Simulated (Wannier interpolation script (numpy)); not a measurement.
# Spin Hall conductivity of SrCd by two programs

SrCd, cubic, space group Pm3̄m (No. 221), a = 4.003 Å. The same cell went through two programs with PBE and spin–orbit coupling: the unnamed code with PAW potentials and a cutoff of 550 eV, Quantum ESPRESSO with norm-conserving potentials and 1415 eV. Both sets of Wannier functions (4 × 4 × 4 k-points) were summed by one script, so the plot compares the states and their Wannier functions, not the sum. σ^z_xy is the flow along x of spin along z, driven by a field along y. Values are in (ħ/e) S/cm and double in the other common unit, ħ/2e.

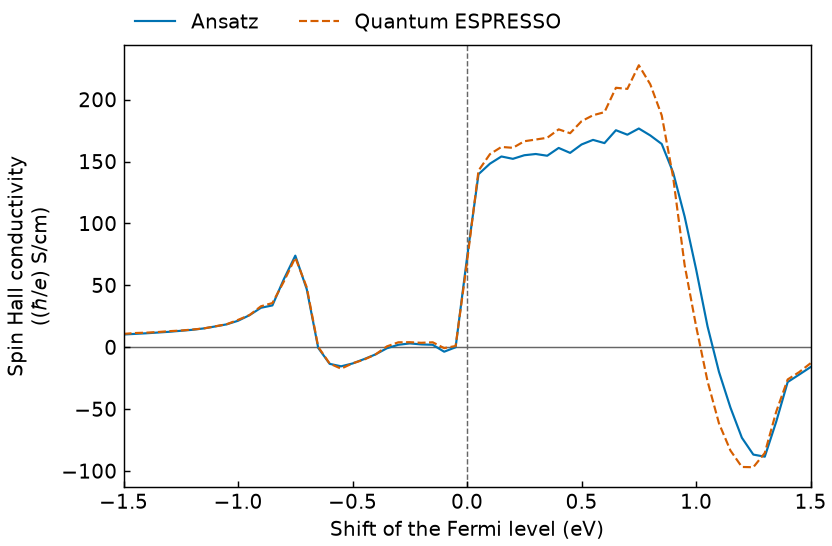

At the Fermi level the spin Hall conductivity σ^z_xy is 72 with the unnamed code and 69 (ħ/e) S/cm with Quantum ESPRESSO. Over the range shown the curves lie at most 51 (ħ/e) S/cm apart, at +0.75 eV, or 22 % of the largest value. What impurities add to the effect isn't part of this sum.

Values given without a source come from calculations.

Wall times in the study that this comes from, which may hold more runs than are used here (PBE, spin-orbit, SrCd, 2 atoms), on shared hosts:

| program | run | k-mesh | cutoff | hardware | wall time |
| --- | --- | --- | --- | --- | --- |
| Wannier interpolation script | sums over meshes up to 80×80×80 | 4×4×4 | 549.7 eV | 2 threads of Arm Neoverse V2 | 52 s |
| Quantum ESPRESSO's pw.x | SCF | 5×5×5 | 1415 eV | 2 MPI ranks of Arm Neoverse V2 | 68 s |
| Quantum ESPRESSO's pw.x | states at fixed density | 4×4×4 | 1415 eV | 2 MPI ranks of Arm Neoverse V2 | 14 min |
| Wannier interpolation script | sums over meshes up to 80×80×80 | 4×4×4 | 1415 eV | 2 threads of Arm Neoverse V2 | 49 s |

Each time is that of one step. Some steps read the files of earlier runs, which need not all be listed here.
